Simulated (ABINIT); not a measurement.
# NaH (Fm-3m): G0W0 with ABINIT, start to end, part 2 of 3

Wanted: ground state, empty states, screening and self-energy for NaH (Fm-3m).

ABINIT 10.8.3; PBE and many-body steps on it, plane waves. Known limits of the many-body steps: not at the basis limit; coarse k mesh.

So far. Step 2 (Ground state): The gap is indirect, with the least direct gap 0.88 eV higher.

**3. Bands along the symmetry lines**

Level of this step: DFT, PBE, plane waves, norm-conserving pseudopotentials (ABINIT).

The cheap functional maps the bands first; the places of the edges decide which points the dearer methods must see.

run.abi

```
acell 3*1.0 Angstrom
rprim 
  -0.000000000000 2.386421665200 2.386421665200
  2.386421665200 -0.000000000000 2.386421665200
  2.386421665200 2.386421665200 -0.000000000000
ntypat 2
znucl 11 1
natom 2
typat 1 2
xred 
  0.000000000000 0.000000000000 0.000000000000
  0.500000000000 0.500000000000 0.500000000000
pp_dirpath "pseudos"
pseudos "Na.upf, H.upf"
ecut 38
iscf -2
irdden 1
kptopt 0
nkpt 50
kpt 
  0.00000000 0.00000000 0.00000000
  0.06250000 0.00000000 0.06250000
  0.12500000 0.00000000 0.12500000
  0.18750000 0.00000000 0.18750000
  0.25000000 0.00000000 0.25000000
  0.31250000 0.00000000 0.31250000
  0.37500000 0.00000000 0.37500000
  0.43750000 0.00000000 0.43750000
  0.50000000 0.00000000 0.50000000
  0.51562500 0.03125000 0.51562500
  0.53125000 0.06250000 0.53125000
  0.54687500 0.09375000 0.54687500
  0.56250000 0.12500000 0.56250000
  0.57812500 0.15625000 0.57812500
  0.59375000 0.18750000 0.59375000
  0.60937500 0.21875000 0.60937500
  0.62500000 0.25000000 0.62500000
  0.37500000 0.37500000 0.75000000
  0.32812500 0.32812500 0.65625000
  0.28125000 0.28125000 0.56250000
  0.23437500 0.23437500 0.46875000
  0.18750000 0.18750000 0.37500000
  0.14062500 0.14062500 0.28125000
  0.09375000 0.09375000 0.18750000
  0.04687500 0.04687500 0.09375000
  0.00000000 0.00000000 0.00000000
  0.06250000 0.06250000 0.06250000
  0.12500000 0.12500000 0.12500000
  0.18750000 0.18750000 0.18750000
  0.25000000 0.25000000 0.25000000
  0.31250000 0.31250000 0.31250000
  0.37500000 0.37500000 0.37500000
  0.43750000 0.43750000 0.43750000
  0.50000000 0.50000000 0.50000000
  0.50000000 0.46875000 0.53125000
  0.50000000 0.43750000 0.56250000
  0.50000000 0.40625000 0.59375000
  0.50000000 0.37500000 0.62500000
  0.50000000 0.34375000 0.65625000
  0.50000000 0.31250000 0.68750000
  0.50000000 0.28125000 0.71875000
  0.50000000 0.25000000 0.75000000
  0.50000000 0.21875000 0.71875000
  0.50000000 0.18750000 0.68750000
  0.50000000 0.15625000 0.65625000
  0.50000000 0.12500000 0.62500000
  0.50000000 0.09375000 0.59375000
  0.50000000 0.06250000 0.56250000
  0.50000000 0.03125000 0.53125000
  0.50000000 0.00000000 0.50000000
istwfk *1
nband 12
nbdbuf 2
tolwfr 1e-08
nstep 40
prtwf 0
prtvol 0
indata_prefix "in"
outdata_prefix "out"
tmpdata_prefix "tmp"
```

On the command line:

```sh
OMP_NUM_THREADS=1 mpirun -n 4 abinit run.abi > log
```

Numbers of over 12 decimals in the logs are rounded to 6 here.

Log:

```text
.Version 10.8.3 of ABINIT. v10.8.2 released Aug 2026.

 Symmetries : space group Fm -3 m (#225); Bravais cF (face-center cubic)
[... echo of the input left out ...]
== DATASET  1 ==================================================================
-   mpi_nproc: 4, omp_nthreads: 1 (-1 if OMP is not activated)

--- !DatasetInfo
iteration_state: {dtset: 1, }
dimensions: {natom: 2, nkpt: 50, mband: 12, nsppol: 1, nspinor: 1, nspden: 1, mpw: 2085, }
cutoff_energies: {ecut:  38.0, pawecutdg:  -1.0, }
electrons: {nelect:   1.00000000E+01, charge:   0.00000000E+00, occopt:   1.00000000E+00, tsmear:   1.00000000E-02, }

 Real(R)+Recip(G) space primitive vectors, cartesian coordinates (Bohr,Bohr^-1):
 R(1)=  0.0000000  4.5096834  4.5096834  G(1)= -0.1108725  0.1108725  0.1108725
 R(2)=  4.5096834  0.0000000  4.5096834  G(2)=  0.1108725 -0.1108725  0.1108725
 R(3)=  4.5096834  4.5096834  0.0000000  G(3)=  0.1108725  0.1108725 -0.1108725
 Unit cell volume ucvol=  1.8342906E+02 bohr^3
 Angles (23,13,12)=  6.00000000E+01  6.00000000E+01  6.00000000E+01 degrees

 getcut: wavevector=  0.0000  0.0000  0.0000  ngfft=  36  36  36
         ecut(hartree)=     38.000   => boxcut(ratio)=   2.03416

--- Pseudopotential description ------------------------------------------------
- Na Generated using ONCVPSP code by D. R. Hamann
- 11.00000   9.00000  171031                  znucl, zion, pspdat
12 -101130 1 -1 1992                          pspcod,pspxc,lmax,lloc,mmax
     nproj     2     2
  pspatm : epsatm=    9.36084378
         --- l  ekb(1:nproj) -->
             0    2.667291   -0.676599
             1   -6.743718   -2.407365
 pspatm: atomic psp has been read  and splines computed

- H Generated using ONCVPSP code by D. R. Hamann
-  1.00000   1.00000  171031                  znucl, zion, pspdat
12 -101130 1 -1 1166                          pspcod,pspxc,lmax,lloc,mmax
     nproj     2     1
  pspatm : epsatm=    0.36186929
         --- l  ekb(1:nproj) -->
             0   -1.701123   -0.534484
             1   -0.503321
 pspatm: atomic psp has been read  and splines computed

--------------------------------------------------------------------------------

================================================================================
 prteigrs : about to open file out_EIG
 Non-SCF case, kpt    1 (  0.00000  0.00000  0.00000), residuals and eigenvalues=
  2.66E-09  7.76E-10  1.79E-09  3.84E-09  5.73E-10  3.93E-09  3.84E-09  6.07E-09
  5.81E-09  8.46E-09  4.30E-09  1.03E-07
 -1.8628E+00 -8.2977E-01 -8.2977E-01 -8.2977E-01 -1.5514E-01  3.7653E-01
  5.6757E-01  5.6757E-01  5.6757E-01  5.9999E-01  5.9999E-01  5.9999E-01
 Non-SCF case, kpt    2 (  0.06250  0.00000  0.06250), residuals and eigenvalues=
  2.54E-09  2.83E-09  7.32E-10  3.27E-09  3.30E-10  7.50E-10  7.75E-10  3.23E-09
  4.81E-09  4.80E-09  2.13E-09  1.05E-08
 -1.8628E+00 -8.2991E-01 -8.2982E-01 -8.2982E-01 -1.5174E-01  3.6587E-01
[...]
Non-SCF case, kpt    3 (  0.12500  0.00000  0.12500), residuals and eigenvalues=
  3.71E-09  2.93E-09  2.27E-09  7.39E-09  6.19E-10  4.18E-10  9.71E-09  1.72E-09
  4.22E-09  3.23E-09  2.82E-05  2.86E-07
[...]
Non-SCF case, kpt   49 (  0.50000  0.03125  0.53125), residuals and eigenvalues=
[...]
Non-SCF case, kpt   50 (  0.50000  0.00000  0.50000), residuals and eigenvalues=
[...]
-1.8624E+00 -8.3321E-01 -8.3107E-01 -8.3107E-01 -2.5251E-02  1.5457E-01
  3.5667E-01  3.8227E-01  3.8227E-01  4.2878E-01  8.7947E-01  9.4683E-01

--- !ResultsGS
iteration_state: {dtset: 1, }
comment   : Summary of ground state results
lattice_vectors:
- [ -0.0000000,   4.5096834,   4.5096834, ]
- [  4.5096834,  -0.0000000,   4.5096834, ]
- [  4.5096834,   4.5096834,  -0.0000000, ]
lattice_lengths: [   6.37766,    6.37766,    6.37766, ]
lattice_angles: [ 60.000,  60.000,  60.000, ] # degrees, (23, 13, 12)
lattice_volume:   1.8342906E+02
convergence: {deltae:  0.000E+00, res2:  0.000E+00, residm:  9.881E-09, diffor:  0.000E+00, }
etotal    :  -4.63113239E+01
entropy   :   0.00000000E+00
fermie    :  -1.85221226E-02
cartesian_stress_tensor: null
pressure_GPa: null
xred      :
- [  0.0000E+00,   0.0000E+00,   0.0000E+00, Na]
- [  5.0000E-01,   5.0000E-01,   5.0000E-01,  H]
cartesian_forces: null
force_length_stats: {min: null, max: null, mean: null, }

 Integrated electronic density in atomic spheres:
 ------------------------------------------------
 Atom  Sphere_radius  Integrated_density
    1        2.00000          7.95583987
    2        2.00000          1.20983588
================================================================================

 ----iterations are completed or convergence reached----

 Mean square residual over all n,k,spin=   33.167E-10; max=  98.808E-10
 reduced coordinates (array xred) for    2 atoms
       0.000000000000      0.000000000000      0.000000000000
       0.500000000000      0.500000000000      0.500000000000

 cartesian coordinates (angstrom) at end:
[...]
length scales=  1.889726125908  1.889726125908  1.889726125908 bohr
              =  1.000000000000  1.000000000000  1.000000000000 angstroms
 prteigrs : about to open file out_EIG
 Eigenvalues (hartree) for nkpt=  50  k points:
 kpt#   1, nband= 12, wtk=  1.00000, kpt=  0.0000  0.0000  0.0000 (reduced coord)
[...]
kpt#   2, nband= 12, wtk=  1.00000, kpt=  0.0625  0.0000  0.0625 (reduced coord)
[...]
kpt#   3, nband= 12, wtk=  1.00000, kpt=  0.1250  0.0000  0.1250 (reduced coord)
[...]
kpt#  49, nband= 12, wtk=  1.00000, kpt=  0.5000  0.0313  0.5313 (reduced coord)
  -1.86239   -0.83320   -0.83109   -0.83108   -0.02501    0.15538    0.34004    0.37331
   0.40075    0.43954    0.87549    0.94019
 kpt#  50, nband= 12, wtk=  1.00000, kpt=  0.5000  0.0000  0.5000 (reduced coord)
  -1.86239   -0.83321   -0.83107   -0.83107   -0.02525    0.15457    0.35667    0.38227
   0.38227    0.42878    0.87947    0.94683

== END DATASET(S) ==============================================================
================================================================================

 -outvars: echo values of variables after computation  --------
            nband          12
             nkpt          50
          spgroup         225
 [... the other variables as echoed above ...]

 Calculation completed.
```

The job ended after 5.2 s (4 MPI ranks of Intel Xeon Platinum 8488C (Sapphire Rapids), shared host; peak memory 0.29 GiB; 20 s of CPU time).

This step gave:

- gap: 3.829 eV
- k of the valence top: 0.5, 0.25, 0.75
- k of the conduction bottom: 0.5, 0.5, 0.5
- least direct gap: 4.708 eV

The gap is 3.829 eV, as in the run before at this level.

The electronic bands at the labelled points (eV, zero at the top of the highest filled band; v1 is the highest filled band, c1 the lowest empty one):

| point | v4 | v3 | v2 | v1 | c1 | c2 | c3 | c4 |
| --- | --- | --- | --- | --- | --- | --- | --- | --- |
| Γ | -22.08 | -22.08 | -22.08 | -3.72 | 10.75 | 15.95 | 15.95 | 15.95 |
| X | -22.17 | -22.11 | -22.11 | -0.18 | 4.71 | 10.21 | 10.91 | 10.91 |
| U | -22.15 | -22.13 | -22.10 | -0.12 | 5.42 | 6.49 | 11.51 | 12.12 |
| jump to K | -22.15 | -22.13 | -22.10 | -0.12 | 5.42 | 6.49 | 11.51 | 12.12 |
| Γ | -22.08 | -22.08 | -22.08 | -3.72 | 10.75 | 15.95 | 15.95 | 15.95 |
| L | -22.18 | -22.09 | -22.09 | -0.88 | 3.83 | 11.04 | 13.66 | 13.66 |
| W | -22.14 | -22.14 | -22.11 | 0.00 | 6.13 | 6.13 | 8.60 | 16.82 |
| X | -22.17 | -22.11 | -22.11 | -0.18 | 4.71 | 10.21 | 10.91 | 10.91 |

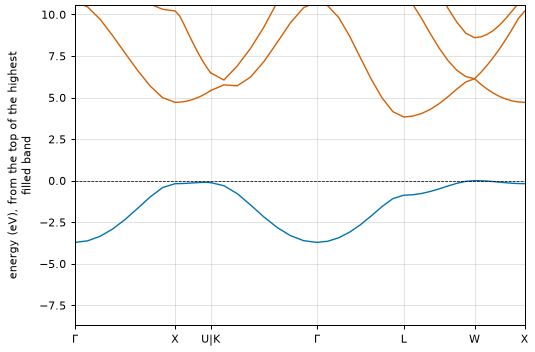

Electronic bands along the path; lines of filled and empty bands in two colours.

**4. Empty states on the mesh, 4×4×4 mesh, 29 bands**

The sums over transitions need many empty states on a uniform mesh; this step solves for them.

run.abi

```
acell 3*1.0 Angstrom
rprim 
  -0.000000000000 2.386421665200 2.386421665200
  2.386421665200 -0.000000000000 2.386421665200
  2.386421665200 2.386421665200 -0.000000000000
ntypat 2
znucl 11 1
natom 2
typat 1 2
xred 
  0.000000000000 0.000000000000 0.000000000000
  0.500000000000 0.500000000000 0.500000000000
pp_dirpath "pseudos"
pseudos "Na.upf, H.upf"
ecut 38
ngkpt 4 4 4
nshiftk 1
shiftk 0 0 0
kptopt 1
chksymbreak 0
iscf -2
irdden 1
istwfk *1
nband 29
nbdbuf 4
tolwfr 1e-09
nstep 60
prtvol 0
indata_prefix "in"
outdata_prefix "out"
tmpdata_prefix "tmp"
```

Log:

```text
.Version 10.8.3 of ABINIT. v10.8.2 released Aug 2026.

 Symmetries : space group Fm -3 m (#225); Bravais cF (face-center cubic)
[... echo of the input left out ...]
== DATASET  1 ==================================================================
-   mpi_nproc: 4, omp_nthreads: 1 (-1 if OMP is not activated)

--- !DatasetInfo
iteration_state: {dtset: 1, }
dimensions: {natom: 2, nkpt: 8, mband: 29, nsppol: 1, nspinor: 1, nspden: 1, mpw: 2085, }
cutoff_energies: {ecut:  38.0, pawecutdg:  -1.0, }
electrons: {nelect:   1.00000000E+01, charge:   0.00000000E+00, occopt:   1.00000000E+00, tsmear:   1.00000000E-02, }

 Real(R)+Recip(G) space primitive vectors, cartesian coordinates (Bohr,Bohr^-1):
 R(1)=  0.0000000  4.5096834  4.5096834  G(1)= -0.1108725  0.1108725  0.1108725
 R(2)=  4.5096834  0.0000000  4.5096834  G(2)=  0.1108725 -0.1108725  0.1108725
 R(3)=  4.5096834  4.5096834  0.0000000  G(3)=  0.1108725  0.1108725 -0.1108725
 Unit cell volume ucvol=  1.8342906E+02 bohr^3
 Angles (23,13,12)=  6.00000000E+01  6.00000000E+01  6.00000000E+01 degrees

 getcut: wavevector=  0.0000  0.0000  0.0000  ngfft=  36  36  36
         ecut(hartree)=     38.000   => boxcut(ratio)=   2.03416

--- Pseudopotential description ------------------------------------------------
- Na Generated using ONCVPSP code by D. R. Hamann
- 11.00000   9.00000  171031                  znucl, zion, pspdat
12 -101130 1 -1 1992                          pspcod,pspxc,lmax,lloc,mmax
     nproj     2     2
  pspatm : epsatm=    9.36084378
         --- l  ekb(1:nproj) -->
             0    2.667291   -0.676599
             1   -6.743718   -2.407365
 pspatm: atomic psp has been read  and splines computed

- H Generated using ONCVPSP code by D. R. Hamann
-  1.00000   1.00000  171031                  znucl, zion, pspdat
12 -101130 1 -1 1166                          pspcod,pspxc,lmax,lloc,mmax
     nproj     2     1
  pspatm : epsatm=    0.36186929
         --- l  ekb(1:nproj) -->
             0   -1.701123   -0.534484
             1   -0.503321
 pspatm: atomic psp has been read  and splines computed

--------------------------------------------------------------------------------

================================================================================
 prteigrs : about to open file out_EIG
 Non-SCF case, kpt    1 (  0.00000  0.00000  0.00000), residuals and eigenvalues=
  2.46E-10  9.76E-11  1.91E-10  7.12E-10  9.74E-10  5.91E-11  5.15E-11  2.13E-10
  8.64E-10  4.77E-11  9.47E-11  3.90E-10  5.62E-10  9.49E-11  3.09E-10  5.33E-11
  2.21E-10  6.38E-10  1.93E-11  1.78E-10  2.22E-10  4.56E-10  2.37E-10  4.10E-10
  6.38E-10  3.07E-09  9.31E-09  2.79E-08  2.48E-10
 -1.8628E+00 -8.2977E-01 -8.2977E-01 -8.2977E-01 -1.5514E-01  3.7653E-01
  5.6757E-01  5.6757E-01  5.6757E-01  5.9999E-01  5.9999E-01  5.9999E-01
  6.3341E-01  7.6428E-01  7.6428E-01  8.8343E-01  8.8343E-01  8.8343E-01
  1.2089E+00  1.6376E+00  1.6376E+00  1.6376E+00  1.7229E+00  1.7229E+00
  1.7541E+00  1.7541E+00  1.7541E+00  1.7586E+00  1.8276E+00
 prteigrs : prtvol=0 or 1, do not print more k-points.

--- !ResultsGS
iteration_state: {dtset: 1, }
comment   : Summary of ground state results
lattice_vectors:
- [ -0.0000000,   4.5096834,   4.5096834, ]
- [  4.5096834,  -0.0000000,   4.5096834, ]
- [  4.5096834,   4.5096834,  -0.0000000, ]
lattice_lengths: [   6.37766,    6.37766,    6.37766, ]
lattice_angles: [ 60.000,  60.000,  60.000, ] # degrees, (23, 13, 12)
lattice_volume:   1.8342906E+02
convergence: {deltae:  0.000E+00, res2:  0.000E+00, residm:  9.954E-10, diffor:  0.000E+00, }
etotal    :  -4.63113239E+01
entropy   :   0.00000000E+00
fermie    :  -1.85221226E-02
cartesian_stress_tensor: null
pressure_GPa: null
xred      :
- [  0.0000E+00,   0.0000E+00,   0.0000E+00, Na]
- [  5.0000E-01,   5.0000E-01,   5.0000E-01,  H]
cartesian_forces: null
force_length_stats: {min: null, max: null, mean: null, }

 Integrated electronic density in atomic spheres:
 ------------------------------------------------
 Atom  Sphere_radius  Integrated_density
    1        2.00000          7.95583987
    2        2.00000          1.20983588
================================================================================

 ----iterations are completed or convergence reached----

 Mean square residual over all n,k,spin=   33.301E-11; max=  99.542E-11
 reduced coordinates (array xred) for    2 atoms
       0.000000000000      0.000000000000      0.000000000000
       0.500000000000      0.500000000000      0.500000000000

 cartesian coordinates (angstrom) at end:
    1      0.000000     0.000000     0.000000
    2      2.386422     2.386422     2.386422
 length scales=  1.889726125908  1.889726125908  1.889726125908 bohr
              =  1.000000000000  1.000000000000  1.000000000000 angstroms
 prteigrs : about to open file out_EIG
 Eigenvalues (hartree) for nkpt=   8  k points:
 kpt#   1, nband= 29, wtk=  0.01563, kpt=  0.0000  0.0000  0.0000 (reduced coord)
  -1.86278   -0.82977   -0.82977   -0.82977   -0.15514    0.37653    0.56757    0.56757
   0.56757    0.59999    0.59999    0.59999    0.63341    0.76428    0.76428    0.88343
   0.88343    0.88343    1.20892    1.63758    1.63758    1.63758    1.72294    1.72294
   1.75410    1.75410    1.75410    1.75862    1.82764
 prteigrs : prtvol=0 or 1, do not print more k-points.

== END DATASET(S) ==============================================================
================================================================================

 -outvars: echo values of variables after computation  --------
            nband          29
             nkpt           8
          spgroup         225
 [... the other variables as echoed above ...]

 Calculation completed.
```

Wall time 2.9 s (4 MPI ranks); peak memory 0.07 GiB; 11 s of CPU time.

This step gave:

```
gap                                                           : 3.829 eV
k of the valence top                                          : -0.25, 0.5, 0.25
k of the conduction bottom                                    : 0.5, 0, 0
least direct gap                                              : 4.708 eV
k points computed                                             : 8
lowest point of the top converged band, above the valence top : 38.21 eV
```

On this mesh the gap is 3.829 eV.

**5. Screening, 4×4×4 mesh, 25 bands, screening to 108.8 eV**

The RPA dielectric matrix is built and inverted for each q.

This step: RPA screening on PBE, plane waves, norm-conserving pseudopotentials.

run.abi, as its differences from that of step 4:

```diff
@@ -20,10 +20,11 @@
 chksymbreak 0
-iscf -2
-irdden 1
 istwfk *1
-nband 29
-nbdbuf 4
-tolwfr 1e-09
-nstep 60
-prtvol 0
+occopt 1
+irdwfk 1
+optdriver 3
+nband 25
+ecuteps 4
+inclvkb 2
+awtr 1
+symchi 1
 indata_prefix "in"
```

Log:

```text
.Version 10.8.3 of ABINIT. v10.8.2 released Aug 2026.

 Symmetries : space group Fm -3 m (#225); Bravais cF (face-center cubic)
[... echo of the input left out ...]
== DATASET  1 ==================================================================
-   mpi_nproc: 4, omp_nthreads: 1 (-1 if OMP is not activated)

--- !DatasetInfo
iteration_state: {dtset: 1, }
dimensions: {natom: 2, nkpt: 8, mband: 25, nsppol: 1, nspinor: 1, nspden: 1, mpw: 2085, }
cutoff_energies: {ecut:  38.0, pawecutdg:  -1.0, }
electrons: {nelect:   1.00000000E+01, charge:   0.00000000E+00, occopt:   1.00000000E+00, tsmear:   1.00000000E-02, }

 SCREENING: Calculation of the susceptibility and dielectric matrices

 Based on a program developped by R.W. Godby, V. Olevano, G. Onida, and L. Reining.
 Incorporated in ABINIT by V. Olevano, G.-M. Rignanese, and M. Torrent.
.Using double precision arithmetic ; gwpc =  8

[... cell and pseudopotentials left out ...]
--------------------------------------------------------------------------------

 ==== K-mesh for the wavefunctions ====
 Number of points in the irreducible wedge :     8
[... list of points left out ...]
 Together with 48 symmetry operations and time-reversal symmetry
 yields    64 points in the full Brillouin Zone.

 ==== Q-mesh for the screening function ====
 Number of points in the irreducible wedge :     8
[... list of points left out ...]
 Together with 48 symmetry operations and time-reversal symmetry
 yields    64 points in the full Brillouin Zone.

 setmesh: FFT mesh size selected  =    24x   24x   24
          total number of points  =        13824

 vcoul_init : cutoff-mode = AUXILIARY_FUNCTION
 q-points for optical limit:   1
     1)      0.000010    0.000020    0.000030

- screening: taking advantage of time-reversal symmetry
- Maximum band index for partially occupied states nbvw = 5
- Remaining bands to be divided among processors   nbcw = 20
- Number of bands treated by each node ~5

 Number of electrons calculated from density =   10.0000; Expected =   10.0000
 average of density, n =  0.054517
 r_s =    1.6360
 omega_plasma =   22.5228 [eV]

 calculating chi0 at frequencies [eV] :
  1    0.000000E+00    0.000000E+00
  2    0.000000E+00    2.252276E+01

--------------------------------------------------------------------------------
  q-point number  1        q = ( 0.000000, 0.000000, 0.000000) [r.l.u.]
--------------------------------------------------------------------------------
[... chi0 elements left out ...]
 For q-point:  0.000010 0.000020 0.000030
  dielectric constant =   2.8707
  dielectric constant without local fields =   3.1801

  Average fulfillment of the sum rule on Im[epsilon] for q-point    1 :     29.50  [%]
[... wings left out ...]
  q-point number  2        q = ( 0.250000, 0.000000, 0.000000) [r.l.u.]
--------------------------------------------------------------------------------
[... chi0 elements left out ...]
  Average fulfillment of the sum rule on Im[epsilon] for q-point    2 :     41.87  [%]

 [... 6 further q-points ...]
```

Wall time 2.9 s (4 MPI ranks); peak memory 0.1 GiB.

This step gave:

```
ε∞ with local fields, on this mesh, along the program's q direction : 2.871
the same without local fields                                       : 3.180
plasma frequency                                                    : 22.52 eV
plane waves in the screening matrix                                 : 65
```

Local fields lower ε∞ by 10 %. On a Γ-centred mesh this coarse the value itself is usually too large, while a short band sum pulls it down.

(Part 2 of 3 ends here.)

[Paths, hosts, dates, memory and timing lines, banners, echoed tables and standing remarks are left out of the program output.]

[Logs are printed without paths, hosts, clocks, repeated set-up lines and the standing remarks that a program may print on its own settings, such as how far it seeks lower states.]

[Runs of the session that timed out or met a known fault of the program may be left out.]

[Hosts, paths, dates, database ids (printed as entryN), source tags and the programs' standing remarks are cut or masked in the printed files.]

[G0W0 gaps are taken among the corrected bands and points alone; a level outside them can change the order at an edge.]

[Where the unnamed code stands beside ABINIT at settings called matched, ABINIT's density can come from a denser mesh and the files from another edition; pairs whose starting gaps differed by over 0.03 eV were left out, so agreement reads better than it is.]
